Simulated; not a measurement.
# Geometry relaxation of Al6As6H (part 1 of 3)

Al6As6H (defect cell, 13 atoms in the cell), computed with DFT PBE, scalar-relativistic, plane waves, PAW, spin-polarised.

The structure derives from a Materials Project entry. It belongs to a series of runs on one base structure; here: H interstitial, charge +0, atoms relaxed. Figures and captions count atoms from 1; the log counts them from 0 in places.

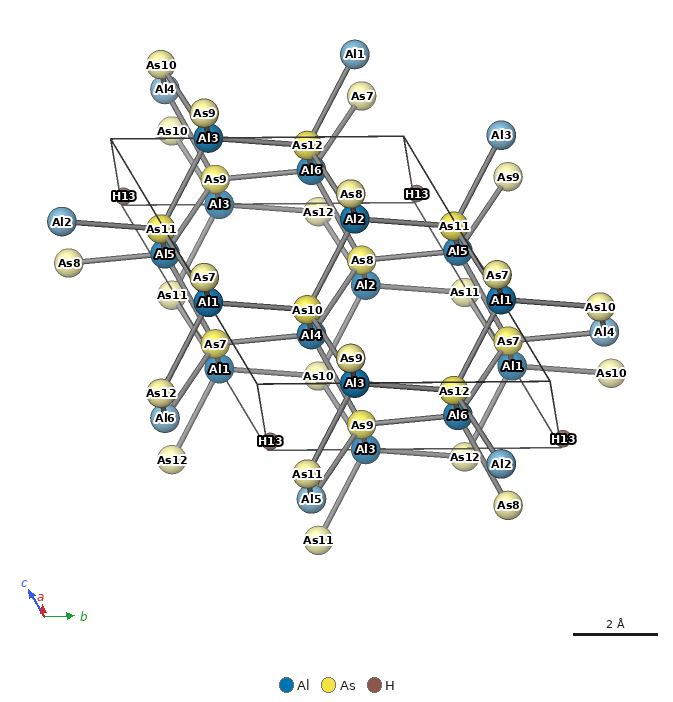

Fig. 1: The structure as given in the input (ball-and-stick view of the cell of the calculation, seen at an oblique angle; neighbours outside the cell are drawn fainter; atoms are numbered from 1 in the order of the input). An atom can appear more than once, as a periodic image.

### Key numbers

```tsv
quantity	value
outcome	converged
electrons treated	109
free energy	−32381.7179 eV
Fermi energy	6.035 eV
gap on the k-point mesh	none (metallic)
net moment of the cell	1.00 μB
integrated absolute moment	1.01 μB
final volume	281.85 Å³
largest force (length of the vector) at the end	0.016 eV/Å
hardware	4 threads of Oxide Virtual Turin-like (Zen 5), 32 GiB of memory available, shared host
wall time	75 s (CPU time 4.6 min)
peak memory	0.89 GiB
```

### The input
```yaml
crystal:
  lattice:
    - [0.0, 0.0, 6.6411715153]
    - [6.0624807897, -3.5001749159, 0.0]
    - [0.0, 7.0003498318, 0.0]
  atoms:
    - { symbol: Al, position: [0.0006951204, 0.0, 0.3333333333] }
    - { symbol: Al, position: [0.0006951204, 0.6666666667, 0.6666666667] }
    - { symbol: Al, position: [0.0006951204, 0.3333333333, 1.0] }
    - { symbol: Al, position: [0.5006951204, 0.3333333333, 0.3333333333] }
    - { symbol: Al, position: [0.5006951204, 0.0, 0.6666666667] }
    - { symbol: Al, position: [0.5006951204, 0.6666666667, 1.0] }
    - { symbol: As, position: [0.3753048796, 0.0, 0.3333333333] }
    - { symbol: As, position: [0.3753048796, 0.6666666667, 0.6666666667] }
    - { symbol: As, position: [0.3753048796, 0.3333333333, 1.0] }
    - { symbol: As, position: [0.8753048796, 0.3333333333, 0.3333333333] }
    - { symbol: As, position: [0.8753048796, 0.0, 0.6666666667] }
    - { symbol: As, position: [0.8753048796, 0.6666666667, 1.0] }
    - { symbol: H, position: [0.1746068392, 0.00782763, -0.0105575318], spin: 1.0 }
basis:
  ecutwfc: 420
  xc_grid: 2
kpoints:
  mp_grid: { grid: [2, 3, 3], shift: [0.5, 0.0, 0.0] }
hamiltonian:
  xc: pbe
scf:
  occupations: { method: gaussian, width: 0.02 }
output:
  forces: true
  stress: false
  eigenvalues: true
  populations: true
  write_density: true
  write_potential: true
  elf: true
  volumetric_format: npy
magnetization:
  spin_polarized: true
relax:
  adjacent_minimum: "off"
  f_tol: 0.02
  max_steps: 60
```

Launch command:
```bash
dft run input.yaml --threads 4 --pin off --max-ram 10240MiB --backend cpu --events-out ev --progress --plain --runs-dir out
```

### Log
```
Engine: dft, x86_64-unknown-linux-gnu
Pseudopotentials: kind: paw
Pseudopotential: Al, paw, valence charge 3, recommended cutoff 420 eV (normal), Al.paw
Pseudopotential: As, paw, valence charge 15, recommended cutoff 420 eV (normal), As.paw
Pseudopotential: H, paw, valence charge 1, recommended cutoff 420 eV (normal), H.paw
Functional definition: PBE
  parameter kappa = 0.804
  parameter beta = 0.06672455060314922
  exchange = pbe_x(kappa = kappa, mu = beta*pi^2/3)
  correlation = pbe_c(beta = beta)
Crystal: 13 atoms, lattice volume = 281.848 Å³
Basis set: ecut = 420 eV, 5477 PW (Γ), exchange–correlation on 90×96×96 points (8 copies of the dense FFT grid, shifted against one another)
Bands: 68, of which v1, the nominal top of the filled ones, is band 55 counted from 1 (54 counted from 0)
Symmetry: 1 space group operations
Space group: P1 (ITA 1), of the structure as read, at distance tolerance 6.6e-5 Å
Magnetic group: BNS 1.1 (UNI 1), of the structure as read, at distance tolerance 6.6e-5 Å
k-points: 9 of 18 (time reversal used)
Non-local potential: Al, projectors of the file, l = 0: 2, l = 1: 2, l = 2: 1
Non-local potential: As, projectors of the file, l = 0: 2, l = 1: 2, l = 2: 3, l = 3: 1
Non-local potential: H, projectors of the file, l = 0: 2, l = 1: 1
PAW form: soft (Blöchl's): semilocal exchange-correlation on the pseudo side does not see the compensation charge
PAW one-centre angular grid: Al, 110 points (default); XC on 64 Gauss nodes
PAW one-centre angular grid: As, 590 points (default); XC on 64 Gauss nodes
PAW one-centre angular grid: H, 110 points (default); XC on 64 Gauss nodes
Starting moments: Σ|m| = 1 μB on 1 of 13 sites
Initial wavefunctions: pseudopotential atomic-orbital guess
Functional: x = pbe(κ = 0.804, μ = 0.2195149727645171), c = pbe(β = 0.06672455060314922)
SCF iter   1: F=—  HF=-32382.485712 eV  |F-HF|=—  |Δ(HF+E_count)|=         —  Δρ=1.89e-2 (↑1.89e-2 ↓1.81e-2)  dr2=5.12e0  dr2_m=7.96e-3  M=1.000 μB ∫|m|=1.012 μB  β_m=0.30  ethr=3.10e-3  ⟨swp⟩=6.7  Hψ=4948  notcnv=0
preconditioner: auto → Resta (q_TF=auto, 2.329 Å⁻¹)  ε∞=4.3  [insulator: Δε(μ)=0.946 eV  Ē_g=8.587 eV  σ=0.020 eV  W_gap=1.00  n_scr=70 (ndim 8)  ℏωp=15.5 eV  f_vac=0.000  D(μ)=0.00/eV (n_scr^D=0)  ε∞_Penn≈4.3]
spin=Collinear: Resta preconditioning applied to the charge; magnetization (m = ρ↑ − ρ↓) channel mixes plain (no charge-response kernel on spin).
SCF iter   2: F=—  HF=-32381.918187 eV  |F-HF|=—  |Δ(HF+E_count)|=   5.68e-1  Δρ=1.40e-2 (↑1.40e-2 ↓1.34e-2)  dr2=2.67e0  dr2_m=5.91e-3  M=1.000 μB ∫|m|=1.018 μB  β_m=0.30  ethr=3.10e-3  ⟨swp⟩=1.5  Hψ=1440  notcnv=0  defer=77
SCF iter   3: F=—  HF=-32381.371096 eV  |F-HF|=—  |Δ(HF+E_count)|=   5.47e-1  Δρ=3.85e-3 (↑3.56e-3 ↓3.85e-3)  dr2=1.14e-1  dr2_m=5.71e-3  M=1.000 μB ∫|m|=1.023 μB  β_m=0.30  ethr=2.45e-3  ⟨swp⟩=2.5  Hψ=1640  notcnv=0  defer=131
SCF iter   4: F=—  HF=-32381.386116 eV  |F-HF|=—  |Δ(HF+E_count)|=   1.50e-2  Δρ=2.10e-3 (↑1.72e-3 ↓2.10e-3)  dr2=2.43e-2  dr2_m=4.14e-3  M=1.000 μB ∫|m|=1.027 μB  β_m=0.30  ethr=1.04e-4  ⟨swp⟩=2.5  Hψ=2221  notcnv=0  defer=137
SCF iter   5: F=—  HF=-32381.406027 eV  |F-HF|=—  |Δ(HF+E_count)|=   1.99e-2  Δρ=1.32e-3 (↑1.13e-3 ↓1.32e-3)  dr2=4.61e-3  dr2_m=2.95e-3  M=1.000 μB ∫|m|=1.030 μB  β_m=0.30  ethr=2.23e-5  ⟨swp⟩=2.6  Hψ=1542  notcnv=0  defer=137
SCF iter   6: F=—  HF=-32381.413701 eV  |F-HF|=—  |Δ(HF+E_count)|=   7.67e-3  Δρ=9.63e-4 (↑9.63e-4 ↓9.26e-4)  dr2=8.84e-4  dr2_m=2.03e-3  M=1.000 μB ∫|m|=1.032 μB  β_m=0.30  ethr=4.23e-6  ⟨swp⟩=2.0  Hψ=2306  notcnv=0  defer=137
SCF iter   7: F=—  HF=-32381.416911 eV  |F-HF|=—  |Δ(HF+E_count)|=   3.21e-3  Δρ=7.42e-4 (↑7.42e-4 ↓7.29e-4)  dr2=1.70e-4  dr2_m=1.34e-3  M=1.000 μB ∫|m|=1.034 μB  β_m=0.30  ethr=8.11e-7  ⟨swp⟩=2.0  Hψ=2286  notcnv=0  defer=137
SCF iter   8: F=—  HF=-32381.418688 eV  |F-HF|=—  |Δ(HF+E_count)|=   1.78e-3  Δρ=6.15e-4 (↑5.58e-4 ↓6.15e-4)  dr2=8.25e-5  dr2_m=8.77e-4  M=1.000 μB ∫|m|=1.036 μB  β_m=0.30  ethr=1.56e-7  ⟨swp⟩=2.4  Hψ=2091  notcnv=0  defer=137
Mixer restart at iter 8: flushing history
spin-set hold released at iteration 8 (site moments contracting): the magnetisation degrees of freedom join the quasi-Newton model from the next iteration; the mixer history was flushed
SCF iter   9: F=—  HF=-32381.419863 eV  |F-HF|=—  |Δ(HF+E_count)|=   1.17e-3  Δρ=5.52e-4 (↑4.29e-4 ↓5.52e-4)  dr2=1.97e-4  dr2_m=6.13e-4  M=1.000 μB ∫|m|=1.037 μB  β_m=0.65  ethr=7.57e-8  ⟨swp⟩=2.5  Hψ=1555  notcnv=0  defer=137
SCF iter  10: F=—  HF=-32381.422288 eV  |F-HF|=—  |Δ(HF+E_count)|=   2.43e-3  Δρ=6.66e-4 (↑1.71e-4 ↓6.66e-4)  dr2=2.14e-3  dr2_m=4.25e-4  M=1.000 μB ∫|m|=1.038 μB  β_m=0.52  ethr=7.57e-8  ⟨swp⟩=3.0  Hψ=1868  notcnv=0  defer=137  recentre
SCF iter  11: F=-32381.422677 eV  HF=-32381.422156 eV  |F-HF|=5.21e-4  |Δ(HF+E_count)|=   1.32e-4  Δρ=4.06e-4 (↑2.75e-4 ↓4.06e-4)  dr2=3.39e-4  dr2_m=2.81e-4  M=1.000 μB ∫|m|=1.037 μB  β_m=0.53  ethr=7.57e-8  ⟨swp⟩=2.5  Hψ=1538  notcnv=0  defer=137
SCF iter  12: F=-32381.423490 eV  HF=-32381.423411 eV  |F-HF|=7.92e-5  |Δ(HF+E_count)|=   1.25e-3  Δρ=4.38e-4 (↑1.76e-4 ↓4.38e-4)  dr2=7.90e-4  dr2_m=2.26e-4  M=1.000 μB ∫|m|=1.036 μB  β_m=0.70  ethr=7.57e-8  ⟨swp⟩=3.9  Hψ=2047  notcnv=0  defer=137
SCF iter  13: F=-32381.424544 eV  HF=-32381.424533 eV  |F-HF|=1.15e-5  |Δ(HF+E_count)|=   1.12e-3  Δρ=9.35e-5 (↑9.35e-5 ↓5.96e-5)  dr2=1.65e-5  dr2_m=1.14e-5  M=1.000 μB ∫|m|=1.033 μB  β_m=0.86  ethr=7.57e-8  ⟨swp⟩=4.1  Hψ=2693  notcnv=0  defer=137
SCF iter  14: F=-32381.424370 eV  HF=-32381.424610 eV  |F-HF|=2.40e-4  |Δ(HF+E_count)|=   7.69e-5  Δρ=2.66e-4 (↑1.58e-5 ↓2.66e-4)  dr2=5.01e-4  dr2_m=4.24e-5  M=0.999 μB ∫|m|=1.030 μB  β_m=0.86  ethr=9.17e-9  ⟨swp⟩=20.1  Hψ=13898  notcnv=0  recentre
SCF iter  15: F=-32381.424607 eV  HF=-32381.424607 eV  |F-HF|=2.07e-7  |Δ(HF+E_count)|=   2.80e-6  Δρ=1.20e-5 (↑1.17e-5 ↓1.20e-5)  dr2=9.96e-7  dr2_m=1.48e-7  M=1.000 μB ∫|m|=1.032 μB  β_m=0.93  ethr=9.17e-9  ⟨swp⟩=10.1  Hψ=9209  notcnv=0
SCF iter  16: F=-32381.424602 eV  HF=-32381.424608 eV  |F-HF|=5.65e-6  |Δ(HF+E_count)|=   8.30e-7  Δρ=4.22e-5 (↑1.47e-6 ↓4.22e-5)  dr2=1.24e-5  dr2_m=1.10e-6  M=1.000 μB ∫|m|=1.032 μB  β_m=0.93  ethr=9.13e-10  ⟨swp⟩=10.6  Hψ=8646  notcnv=0
SCF iter  17: F=-32381.424607 eV  HF=-32381.424608 eV  |F-HF|=6.30e-7  |Δ(HF+E_count)|=   2.38e-7  Δρ=1.48e-5 (↑5.38e-7 ↓1.48e-5)  dr2=1.46e-6  dr2_m=1.43e-7  M=1.000 μB ∫|m|=1.031 μB  β_m=0.77  ethr=9.13e-10  ⟨swp⟩=7.7  Hψ=7622  notcnv=0
SCF iter  18: F=-32381.424608 eV  HF=-32381.424608 eV  |F-HF|=1.94e-8  |Δ(HF+E_count)|=   8.06e-8  Δρ=2.62e-6 (↑1.84e-7 ↓2.62e-6)  dr2=4.58e-8  dr2_m=4.46e-9  M=1.000 μB ∫|m|=1.031 μB  ethr=9.13e-10  ⟨swp⟩=9.9  Hψ=7022  notcnv=0
at 1 of the mixer's solves, the last at iteration 10, it left a direction of its history that read negative out of its fit and stepped the other way along it
SCF 1 converged in 18 iterations: F = -32381.424608 eV  dr2 = 4.58e-8
  greatest PAW one-centre occupation: 0.999 electrons in one spin orbital (limit 2), on the As atom at site 8 (counted from 0), in its partial waves of l = 2
relax step   1: F+E_penalty+E_count = -32381.42460801 eV  Δ(F+E_penalty+E_count) = +0.000e0 eV  max|allowed force component| = 3.079e-1 eV/Å  Δτ_max = 0.0000 Å  (18 SCF iters, dr2 threshold 1.00e-5 eV, accepted)
Initial density: handed on by an earlier stage of this run
Starting moments: Σ|m| = 1 μB on 1 of 13 sites; this step starts from the density that it was given
Initial wavefunctions: those handed on with the density
iter 1 solved again at ethr=1.84e-5 eV; its pass at ethr=3.10e-3 eV (dr2=2.00e-2 eV) is discarded
SCF iter   1: F=—  HF=-32381.484704 eV  |F-HF|=—  |Δ(HF+E_count)|=         —  Δρ=2.32e-3 (↑1.43e-3 ↓2.32e-3)  dr2=2.02e-2  dr2_m=4.18e-3  M=1.000 μB ∫|m|=1.036 μB  β_m=0.30  ethr=1.84e-5  ⟨swp⟩=2.0  Hψ=4067  notcnv=0  defer=137
preconditioner: auto → Kerker (q_TF=auto, 2.329 Å⁻¹)  [metal: Δε(μ)=0.004 eV  Ē_g=8.324 eV  σ=0.020 eV  W_gap=0.13  n_scr=70 (ndim 8)  ℏωp=15.5 eV  f_vac=0.019  D(μ)=6.21/eV (n_scr^D=28)]
spin=Collinear: Kerker preconditioning applied to the charge; magnetization (m = ρ↑ − ρ↓) channel mixes plain (no charge-response kernel on spin).
SCF iter   2: F=—  HF=-32381.496809 eV  |F-HF|=—  |Δ(HF+E_count)|=   1.21e-2  Δρ=1.85e-3 (↑1.11e-3 ↓1.85e-3)  dr2=1.31e-2  dr2_m=2.64e-3  M=1.000 μB ∫|m|=1.035 μB  β_m=0.58  ethr=1.84e-5  ⟨swp⟩=2.4  Hψ=1426  notcnv=0  defer=137
SCF iter   3: F=—  HF=-32381.513740 eV  |F-HF|=—  |Δ(HF+E_count)|=   1.69e-2  Δρ=2.69e-4 (↑1.75e-4 ↓2.69e-4)  dr2=6.53e-4  dr2_m=4.33e-5  M=1.000 μB ∫|m|=1.031 μB  β_m=0.73  ethr=1.20e-5  ⟨swp⟩=2.5  Hψ=1642  notcnv=0  defer=137
SCF iter   4: F=—  HF=-32381.514148 eV  |F-HF|=—  |Δ(HF+E_count)|=   4.08e-4  Δρ=8.02e-5 (↑6.89e-5 ↓8.02e-5)  dr2=1.00e-4  dr2_m=1.60e-6  M=1.000 μB ∫|m|=1.030 μB  β_m=0.87  ethr=5.99e-7  ⟨swp⟩=2.1  Hψ=1537  notcnv=0  defer=137
SCF iter   5: F=—  HF=-32381.514190 eV  |F-HF|=—  |Δ(HF+E_count)|=   4.27e-5  Δρ=1.84e-5 (↑1.84e-5 ↓1.84e-5)  dr2=9.94e-6  dr2_m=5.14e-8  M=1.000 μB ∫|m|=1.030 μB  β_m=0.88  ethr=9.17e-8  ⟨swp⟩=2.0  Hψ=1491  notcnv=0  defer=137
iter 6 did not close the SCF: its close was put off until two iterations running show no level that it waits for move by more than its bar (scf_convergence_deferred on its scf_iter line)
SCF iter   6: F=-32381.514190 eV  HF=-32381.514192 eV  |F-HF|=2.11e-6  |Δ(HF+E_count)|=   2.05e-6  Δρ=1.08e-5 (↑1.02e-5 ↓1.08e-5)  dr2=3.97e-6  dr2_m=2.29e-8  M=1.000 μB ∫|m|=1.030 μB  β_m=0.83  ethr=5.44e-9  ⟨swp⟩=15.1  Hψ=10886  notcnv=0
iter 7 did not close the SCF: its close was put off until two iterations running show no level that it waits for move by more than its bar (scf_convergence_deferred on its scf_iter line)
SCF iter   7: F=-32381.514192 eV  HF=-32381.514193 eV  |F-HF|=1.47e-7  |Δ(HF+E_count)|=   3.17e-7  Δρ=4.88e-6 (↑4.22e-6 ↓4.88e-6)  dr2=7.62e-7  dr2_m=6.17e-9  M=1.000 μB ∫|m|=1.030 μB  β_m=0.92  ethr=3.64e-9  ⟨swp⟩=7.2  Hψ=7519  notcnv=0
SCF iter   8: F=-32381.514193 eV  HF=-32381.514193 eV  |F-HF|=2.34e-8  |Δ(HF+E_count)|=   1.64e-7  Δρ=1.71e-6 (↑1.71e-6 ↓1.58e-6)  dr2=1.03e-7  dr2_m=3.14e-10  M=1.000 μB ∫|m|=1.030 μB  ethr=6.99e-10  ⟨swp⟩=6.6  Hψ=6591  notcnv=0
SCF 2 converged in 8 iterations: F = -32381.514193 eV  dr2 = 1.03e-7
[... from here on the iterations of each SCF are left out, up to the last one ...]
relax step   2: F+E_penalty+E_count = -32381.51419278 eV  Δ(F+E_penalty+E_count) = -8.958e-2 eV  max|allowed force component| = 2.488e-1 eV/Å  Δτ_max = 0.1541 Å  (8 SCF iters, dr2 threshold 5.93e-6 eV, accepted)
preconditioner: auto → Kerker (q_TF=auto, 2.329 Å⁻¹)  [metal: Δε(μ)=0.017 eV  Ē_g=8.331 eV  σ=0.020 eV  W_gap=0.45  n_scr=70 (ndim 8)  ℏωp=15.5 eV  f_vac=0.019  D(μ)=5.26/eV (n_scr^D=26)]
spin=Collinear: Kerker preconditioning applied to the charge; magnetization (m = ρ↑ − ρ↓) channel mixes plain (no charge-response kernel on spin).
SCF 3 converged in 8 iterations: F = -32381.592347 eV  dr2 = 3.59e-7
```
